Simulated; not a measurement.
# Structure of MnCoGe

MnCoGe, hexagonal, space group P6₃/mmc (No. 194), a = 3.974 Å and c = 4.948 Å. This is the relaxed structure, by LDA.

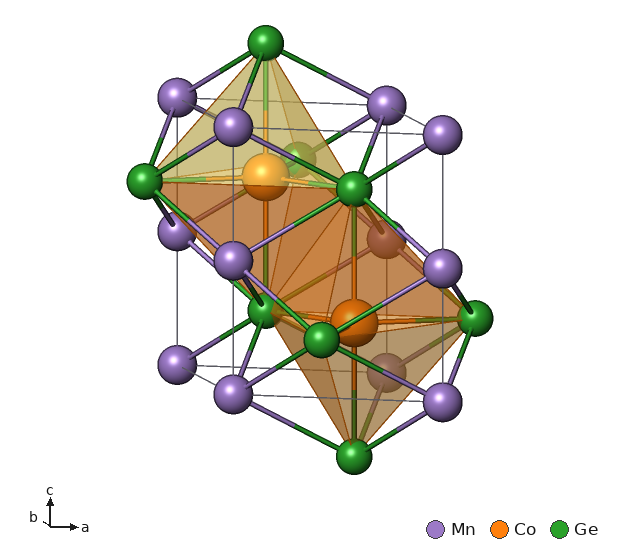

The Co atoms sit inside the shaded polyhedra. The frame is the conventional cell. Atoms beyond the cell are drawn where they complete the neighbours of those inside.

Around each Mn lie six Ge, at the corners of a distorted octahedron, 2.61 Å away. Around each Co lie five Ge, at the corners of a distorted trigonal bipyramid, three at 2.29 Å and two at 2.47 Å. The MnGe₆ octahedra share faces, edges and corners with one another. The CoGe₅ trigonal bipyramids share edges and corners with one another. Each Ge is bound to five Co and six Mn. The bonds link all atoms into one three-dimensional net.

The conventional cell holds 2 formula units in 67.7 Å³, which makes a density of 9.15 g/cm³.

Run time: 40 s on 8 threads of Arm Neoverse V2, shared host (cell relaxation, LDA, spin-polarised, MnCoGe, 6 atoms, k-mesh 9×9×6, cutoff 420 eV).
